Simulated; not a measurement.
## EuMn$_{2}$As$_{2}$: geometry relaxation (part 1 of 3)

EuMn$_{2}$As$_{2}$ (P-3m1, 5 atoms in the cell), computed with DFT PBE, scalar-relativistic, plane waves, PAW, spin-polarised.

The structure derives from an entry of the Crystallography Open Database. Figures and captions count atoms from 1; the log counts them from 0 in places.

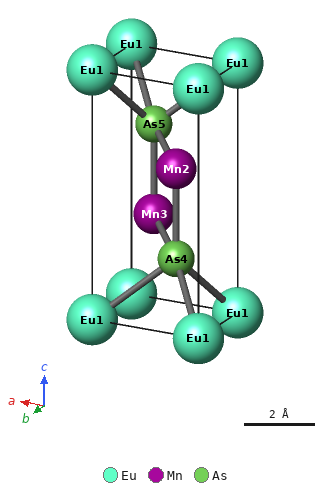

Figure 1. The structure as given in the input (ball-and-stick view of the cell of the calculation, seen at an oblique angle; atoms are numbered from 1 in the order of the input). An atom can appear more than once, as a periodic image. Near neighbours in the periodic cell (some may lie outside the picture): Eu has 6 As at 3.12 Å; Mn has 4 As at 2.61 to 2.63 Å; As has 3 Eu at 3.12 Å and 4 Mn at 2.61 to 2.63 Å.

## The input
```yaml
crystal:
  lattice:
    - [4.3012422359, 0.0, 0.0]
    - [-2.1506211179, 3.7249850442, 0.0]
    - [0.0, 0.0, 7.2490034986]
  atoms:
    - { symbol: Eu, position: [0.0, 0.0, 0.0], spin: 7.0 }
    - { symbol: Mn, position: [0.3333333333, 0.6666666667, 0.62], spin: 3.5 }
    - { symbol: Mn, position: [0.6666666667, 0.3333333333, 0.38], spin: 3.5 }
    - { symbol: As, position: [0.3333333333, 0.6666666667, 0.26] }
    - { symbol: As, position: [0.6666666667, 0.3333333333, 0.74] }
basis:
  ecutwfc: 420
  ecutrho_ratio: 4
kpoints:
  mp_grid: { grid: [6, 6, 4] }
hamiltonian:
  xc: pbe
scf:
  occupations: { method: gaussian, width: 0.05 }
output:
  forces: true
  stress: true
  eigenvalues: true
  populations: true
magnetization:
  spin_polarized: true
relax:
  f_tol: 0.03
  max_steps: 60
  cell: { stress_tol: 0.3 }
```

Launched with:
```bash
dft run input.yaml --threads 4 --pin off --max-ram 7168MiB --backend cpu --events-out ev --progress --plain --runs-dir out
```

## What the program printed
```
Eu: projections on atomic orbitals take those of the free atom [Kr 4d10] 4f7 5s2 5p6 5d0 6s2, of charge +0.00 (hamiltonian.pseudopotentials.projection_atoms); the dataset's partial waves leave at most 1.0e-3 of an orbital's norm unspanned inside its sphere
Engine: dft, aarch64-unknown-linux-gnu
Pseudopotentials: kind: paw
Pseudopotential: Eu, paw, valence charge 17, recommended cutoff 420 eV (normal), Eu.paw
Pseudopotential: Mn, paw, valence charge 15, recommended cutoff 420 eV (normal), Mn.paw
Pseudopotential: As, paw, valence charge 15, recommended cutoff 420 eV (normal), As.paw
Functional definition: PBE
  parameter kappa = 0.804
  parameter beta = 0.06672455060314922
  exchange = pbe_x(kappa = kappa, mu = beta*pi^2/3)
  correlation = pbe_c(beta = beta)
Crystal: 5 atoms, lattice volume = 116.144 Å³
Basis set: ecut = 420 eV, 2251 PW (Γ), exchange–correlation on 60×60×100 points (8 copies of the dense FFT grid, shifted against one another)
Bands: 55, of which v1, the nominal top of the filled ones, is band 39 counted from 1 (38 counted from 0)
Symmetry: 12 space group operations
Space group: P-3m1 (ITA 164), of the structure as read, at distance tolerance 4.9e-5 Å
Magnetic group: BNS 164.85 (UNI 1315), of the structure as read, at distance tolerance 4.9e-5 Å
k-points: 24 of 144
Non-local potential: Eu, projectors of the file, l = 0: 3, l = 1: 2, l = 2: 2, l = 3: 3
Non-local potential: Mn, projectors of the file, l = 0: 3, l = 1: 2, l = 2: 3, l = 3: 1
Non-local potential: As, projectors of the file, l = 0: 2, l = 1: 2, l = 2: 3, l = 3: 1
PAW form: soft (Blöchl's): semilocal exchange-correlation on the pseudo side does not see the compensation charge
PAW one-centre angular grid: Eu, 590 points (default); XC on 64 Gauss nodes
PAW one-centre angular grid: Mn, 590 points (default); XC on 64 Gauss nodes
PAW one-centre angular grid: As, 590 points (default); XC on 64 Gauss nodes
Initial density: superposition of atomic densities (chi_scale 0.1, normalization cell)
Starting moments: Σ|m| = 14 μB on 3 of 5 sites
Initial wavefunctions: pseudopotential atomic-orbital guess
Functional: x = pbe(κ = 0.804, μ = 0.2195149727645171), c = pbe(β = 0.06672455060314922)
iter 1 solved again at ethr=1.11e-3 eV; its pass at ethr=3.10e-3 eV (dr2=8.55e-1 eV) is discarded
SCF iter   1: F=—  HF=-26276.823570 eV  |F-HF|=—  |Δ(HF+E_count)|=         —  Δρ=3.11e-2 (↑3.11e-2 ↓2.42e-2)  dr2=8.58e-1  dr2_m=6.67e-1  M=14.248 μB ∫|m|=14.496 μB  β_m=0.30  ethr=1.11e-3  ⟨swp⟩=1.3  Hψ=11599  notcnv=0
Mixer restart at iter 1: flushing history
preconditioner: auto → Kerker (q_TF=auto, 2.548 Å⁻¹)  [metal: Δε(μ)=0.014 eV  Ē_g=8.865 eV  σ=0.050 eV  W_gap=0.15  n_scr=34 (ndim 8)  ℏωp=21.5 eV  f_vac=0.002  D(μ)=16.16/eV (n_scr^D=244)]
spin=Collinear: Kerker preconditioning applied to the charge; magnetization (m = ρ↑ − ρ↓) channel mixes plain (no charge-response kernel on spin).
SCF iter   2: F=—  HF=-26277.349014 eV  |F-HF|=—  |Δ(HF+E_count)|=   5.25e-1  Δρ=2.57e-2 (↑2.57e-2 ↓1.74e-2)  dr2=5.79e-1  dr2_m=4.01e-1  M=14.367 μB ∫|m|=14.629 μB  β_m=0.65  ethr=1.11e-3  ⟨swp⟩=2.5  Hψ=3817  notcnv=0
SCF iter   3: F=—  HF=-26278.445907 eV  |F-HF|=—  |Δ(HF+E_count)|=    1.10e0  Δρ=1.20e-2 (↑1.20e-2 ↓6.99e-3)  dr2=2.08e-1  dr2_m=5.04e-2  M=14.775 μB ∫|m|=15.076 μB  β_m=0.63  ethr=7.52e-4  ⟨swp⟩=2.8  Hψ=5920  notcnv=0  defer=41
SCF iter   4: F=—  HF=-26278.547501 eV  |F-HF|=—  |Δ(HF+E_count)|=         —  Δρ=8.50e-3 (↑7.15e-3 ↓8.50e-3)  dr2=6.85e-2  dr2_m=5.33e-2  M=15.327 μB ∫|m|=15.565 μB  β_m=0.63  ethr=2.70e-4  ⟨swp⟩=3.4  Hψ=5440  notcnv=0  defer=156
Mixer restart at iter 4: flushing history
SCF iter   5: F=—  HF=-26278.611660 eV  |F-HF|=—  |Δ(HF+E_count)|=   6.42e-2  Δρ=6.26e-3 (↑5.25e-3 ↓6.26e-3)  dr2=6.85e-2  dr2_m=2.72e-2  M=15.472 μB ∫|m|=15.706 μB  β_m=0.81  ethr=8.90e-5  ⟨swp⟩=2.1  Hψ=3895  notcnv=0  defer=155
SCF iter   6: F=—  HF=-26278.660290 eV  |F-HF|=—  |Δ(HF+E_count)|=   4.86e-2  Δρ=1.77e-3 (↑1.26e-3 ↓1.77e-3)  dr2=3.06e-2  dr2_m=8.30e-4  M=15.615 μB ∫|m|=15.851 μB  β_m=0.91  ethr=8.89e-5  ⟨swp⟩=3.0  Hψ=5112  notcnv=0  defer=155
SCF iter   7: F=—  HF=-26278.660163 eV  |F-HF|=—  |Δ(HF+E_count)|=   1.27e-4  Δρ=2.55e-3 (↑2.55e-3 ↓7.32e-4)  dr2=1.45e-2  dr2_m=1.42e-3  M=15.623 μB ∫|m|=15.863 μB  β_m=0.70  ethr=3.97e-5  ⟨swp⟩=2.5  Hψ=4998  notcnv=0  defer=153
SCF iter   8: F=—  HF=-26278.656630 eV  |F-HF|=—  |Δ(HF+E_count)|=   3.53e-3  Δρ=5.12e-4 (↑4.23e-4 ↓5.12e-4)  dr2=1.52e-3  dr2_m=3.46e-5  M=15.608 μB ∫|m|=15.846 μB  β_m=0.85  ethr=1.88e-5  ⟨swp⟩=2.2  Hψ=4767  notcnv=0  defer=153
SCF iter   9: F=—  HF=-26278.656823 eV  |F-HF|=—  |Δ(HF+E_count)|=   1.93e-4  Δρ=4.24e-4 (↑4.24e-4 ↓2.41e-4)  dr2=2.57e-4  dr2_m=7.72e-5  M=15.605 μB ∫|m|=15.843 μB  β_m=0.75  ethr=1.98e-6  ⟨swp⟩=2.0  Hψ=4737  notcnv=0  defer=153
SCF iter  10: F=—  HF=-26278.656694 eV  |F-HF|=—  |Δ(HF+E_count)|=   1.29e-4  Δρ=2.28e-4 (↑2.28e-4 ↓1.25e-4)  dr2=9.65e-5  dr2_m=1.60e-5  M=15.603 μB ∫|m|=15.840 μB  β_m=0.88  ethr=3.34e-7  ⟨swp⟩=2.0  Hψ=4186  notcnv=0  defer=153
SCF iter  11: F=—  HF=-26278.656689 eV  |F-HF|=—  |Δ(HF+E_count)|=   4.90e-6  Δρ=1.47e-4 (↑7.30e-5 ↓1.47e-4)  dr2=5.30e-5  dr2_m=3.50e-6  M=15.602 μB ∫|m|=15.840 μB  β_m=0.88  ethr=1.25e-7  ⟨swp⟩=2.0  Hψ=4211  notcnv=0  defer=153
SCF iter  12: F=—  HF=-26278.656694 eV  |F-HF|=—  |Δ(HF+E_count)|=   5.33e-6  Δρ=1.23e-4 (↑1.23e-4 ↓3.10e-5)  dr2=2.46e-5  dr2_m=2.93e-6  M=15.602 μB ∫|m|=15.840 μB  β_m=0.79  ethr=6.88e-8  ⟨swp⟩=2.0  Hψ=4391  notcnv=0  defer=153
SCF iter  13: F=—  HF=-26278.656693 eV  |F-HF|=—  |Δ(HF+E_count)|=   1.48e-6  Δρ=4.88e-5 (↑4.88e-5 ↓3.96e-5)  dr2=9.83e-6  dr2_m=4.38e-7  M=15.602 μB ∫|m|=15.841 μB  β_m=0.90  ethr=3.19e-8  ⟨swp⟩=2.5  Hψ=3798  notcnv=0  defer=153
SCF iter  14: F=—  HF=-26297.038323 eV  |F-HF|=—  |Δ(HF+E_count)|=         —  Δρ=3.35e-1 (↑3.35e-1 ↓3.10e-1)  dr2=7.51e-1  dr2_m=1.11e2  M=1.350 μB ∫|m|=12.562 μB  β_m=1.00  ethr=1.28e-8  ⟨swp⟩=2.0  Hψ=4005  notcnv=0  defer=153
Mixer restart at iter 14: flushing history
SCF iter  15: F=—  HF=-26279.817893 eV  |F-HF|=—  |Δ(HF+E_count)|=    1.72e1  Δρ=9.14e-2 (↑2.65e-2 ↓9.14e-2)  dr2=4.43e0  dr2_m=3.62e0  M=-0.650 μB ∫|m|=14.385 μB  β_m=0.90  ethr=6.49e-5  ⟨swp⟩=5.1  Hψ=8213  notcnv=0  defer=160
SCF iter  16: F=—  HF=-26279.791484 eV  |F-HF|=—  |Δ(HF+E_count)|=   2.64e-2  Δρ=6.26e-2 (↑2.06e-2 ↓6.26e-2)  dr2=5.39e0  dr2_m=5.11e-1  M=0.236 μB ∫|m|=13.938 μB  β_m=0.71  ethr=6.49e-5  ⟨swp⟩=4.4  Hψ=8461  notcnv=0  defer=280
SCF iter  17: F=—  HF=-26278.596936 eV  |F-HF|=—  |Δ(HF+E_count)|=    1.19e0  Δρ=2.50e-2 (↑1.90e-2 ↓2.50e-2)  dr2=5.03e-2  dr2_m=5.07e-1  M=-1.093 μB ∫|m|=14.832 μB  β_m=0.66  ethr=6.49e-5  ⟨swp⟩=4.4  Hψ=7936  notcnv=0  defer=295
SCF iter  18: F=—  HF=-26278.626687 eV  |F-HF|=—  |Δ(HF+E_count)|=   2.98e-2  Δρ=1.13e-2 (↑1.13e-2 ↓8.75e-3)  dr2=1.25e-1  dr2_m=9.75e-2  M=-1.804 μB ∫|m|=15.383 μB  β_m=0.93  ethr=6.49e-5  ⟨swp⟩=3.1  Hψ=5138  notcnv=0  defer=272
SCF iter  19: F=—  HF=-26278.644569 eV  |F-HF|=—  |Δ(HF+E_count)|=   1.79e-2  Δρ=6.65e-3 (↑6.65e-3 ↓4.49e-3)  dr2=5.22e-2  dr2_m=1.78e-2  M=-1.920 μB ∫|m|=15.421 μB  β_m=0.80  ethr=6.49e-5  ⟨swp⟩=3.7  Hψ=5345  notcnv=0  defer=272
SCF iter  20: F=—  HF=-26278.612381 eV  |F-HF|=—  |Δ(HF+E_count)|=   3.22e-2  Δρ=4.06e-3 (↑5.50e-4 ↓4.06e-3)  dr2=1.47e-2  dr2_m=5.01e-3  M=-1.893 μB ∫|m|=15.428 μB  β_m=0.90  ethr=6.49e-5  ⟨swp⟩=2.7  Hψ=5097  notcnv=0  defer=296
SCF iter  21: F=—  HF=-26278.616599 eV  |F-HF|=—  |Δ(HF+E_count)|=   4.22e-3  Δρ=1.77e-3 (↑1.77e-3 ↓3.91e-4)  dr2=3.01e-3  dr2_m=1.08e-3  M=-1.886 μB ∫|m|=15.422 μB  β_m=0.85  ethr=1.91e-5  ⟨swp⟩=3.0  Hψ=4571  notcnv=0  defer=295
SCF iter  22: F=—  HF=-26278.616614 eV  |F-HF|=—  |Δ(HF+E_count)|=         —  Δρ=5.48e-4 (↑5.48e-4 ↓4.85e-4)  dr2=2.77e-4  dr2_m=2.56e-4  M=-1.864 μB ∫|m|=15.405 μB  ethr=3.91e-6  ⟨swp⟩=2.0  Hψ=4660  notcnv=0  defer=300
Mixer restart at iter 22: flushing history
SCF iter  23: F=—  HF=-26278.656695 eV  |F-HF|=—  |Δ(HF+E_count)|=         —  Δρ=2.03e-5 (↑1.51e-5 ↓2.03e-5)  dr2=1.60e-6  dr2_m=5.09e-8  M=15.602 μB ∫|m|=15.840 μB  β_m=0.85  ethr=1.28e-8  ⟨swp⟩=3.2  Hψ=4486  notcnv=0  defer=139
SCF iter  24: F=—  HF=-26278.656695 eV  |F-HF|=—  |Δ(HF+E_count)|=   4.64e-7  Δρ=2.20e-5 (↑2.20e-5 ↓6.64e-6)  dr2=3.91e-7  dr2_m=1.45e-7  M=15.602 μB ∫|m|=15.840 μB  β_m=0.75  ethr=2.08e-9  ⟨swp⟩=2.0  Hψ=4820  notcnv=0  defer=139
SCF iter  25: F=—  HF=-26278.656695 eV  |F-HF|=—  |Δ(HF+E_count)|=   1.43e-7  Δρ=6.97e-6 (↑4.45e-6 ↓6.97e-6)  dr2=2.32e-7  dr2_m=8.73e-9  M=15.602 μB ∫|m|=15.840 μB  β_m=0.81  ethr=5.07e-10  ⟨swp⟩=2.0  Hψ=4412  notcnv=0  defer=139
SCF iter  26: F=—  HF=-26278.656695 eV  |F-HF|=—  |Δ(HF+E_count)|=   2.32e-8  Δρ=4.24e-6 (↑4.24e-6 ↓1.91e-6)  dr2=5.65e-8  dr2_m=4.12e-9  M=15.602 μB ∫|m|=15.840 μB  β_m=0.76  ethr=3.01e-10  ⟨swp⟩=2.0  Hψ=3450  notcnv=0  defer=139
SCF iter  27: F=—  HF=-26278.656695 eV  |F-HF|=—  |Δ(HF+E_count)|=   7.53e-9  Δρ=2.29e-6 (↑2.29e-6 ↓1.93e-6)  dr2=4.15e-8  dr2_m=2.95e-10  M=15.602 μB ∫|m|=15.840 μB  β_m=0.88  ethr=7.34e-11  ⟨swp⟩=2.1  Hψ=3264  notcnv=0  defer=139
SCF iter  28: F=-26278.656695 eV  HF=-26278.656695 eV  |F-HF|=2.01e-8  |Δ(HF+E_count)|=   4.29e-9  Δρ=3.13e-6 (↑3.13e-6 ↓1.33e-6)  dr2=2.53e-8  dr2_m=2.31e-9  M=15.602 μB ∫|m|=15.840 μB  ethr=5.40e-11  ⟨swp⟩=8.1  Hψ=10407  notcnv=0
SCF 1 converged in 28 iterations: F = -26278.656695 eV  dr2 = 2.53e-8
  greatest PAW one-centre occupation: 1.003 electrons in one spin orbital (limit 2), on the Mn atom at site 2 (counted from 0), in its partial waves of l = 1
relax step   1: F+E_penalty+E_count = -26278.65669525 eV  Δ(F+E_penalty+E_count) = +0.000e0 eV  max|allowed force component| = 2.138e-1 eV/Å  Δτ_max = 0.0000 Å  P = -2.909 GPa  Ω = 116.144 Å³  (28 SCF iters, dr2 threshold 1.00e-7 eV, accepted)
Crystal: 5 atoms, lattice volume = 109.540 Å³
Basis set: ecut = 420 eV, 2081 PW (Γ), exchange–correlation on 60×60×100 points (8 copies of the dense FFT grid, shifted against one another)
Initial density: handed on by an earlier stage of this run
Starting moments: Σ|m| = 14 μB on 3 of 5 sites; this step starts from the density that it was given
Initial wavefunctions: those handed on with the density
iter 1 solved again at ethr=4.89e-5 eV; its pass at ethr=3.10e-3 eV (dr2=3.77e-2 eV) is discarded
```

The PBE cell relaxation behind this (5 atoms in its input) took 62 s of wall time on 4 threads of Arm Neoverse V2, with a peak memory of 0.77 GiB. The host was shared, so the time is rough. The program was a development build.
